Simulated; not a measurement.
System: the antimony ion Sb⁺, configuration [Kr] 4d10 5s2 5p2 (high spin). Theory: scalar-relativistic Kohn-Sham, BLYP, spin-polarised, spherical densities, finite nucleus (computed with the in-house radial solver).

```
Z 51
configuration [Kr] 4d10 5s2 5p2 6s0 4f0 5d0 6p0
relativity scalar-relativistic
functional b88,lyp
spin polarised
nucleus finite rms 4.6802 fm
c 137.035999084
```

The run was one of a batch (task.json lists them), launched with:
```bash
python run_ks.py task.json out
```

Wanted: the reduced density gradient s and the kinetic indicator α = (τ − τW)/τunif, the ingredients of GGAs and meta-GGAs.

s starts near 0.78 at the inner end, has maxima between the shells at r = 0.028 bohr (0.73), 0.13 bohr (0.52), 0.43 bohr (0.73) and 1.6 bohr (0.87), and grows in the tail, to 3.4 at 4.4 bohr. α peaks at r = 0.042 bohr (1.5), 0.16 bohr (1.4), 0.50 bohr (2.1) and 1.6 bohr (1.6), where shells overlap, and is small where one s orbital dominates. In the tail α rises again, to 1.5 at the end, as it does where the highest occupied level has l > 0.

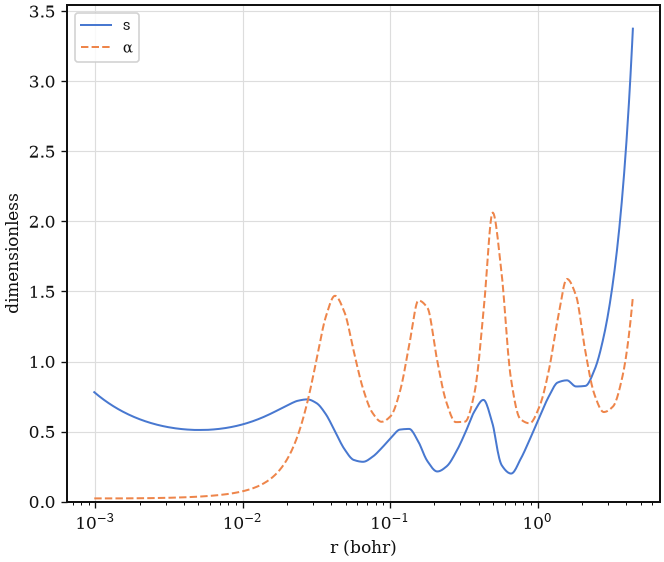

Run time: the run behind this took 0.28 s (wall time) on one thread (processor not recorded).
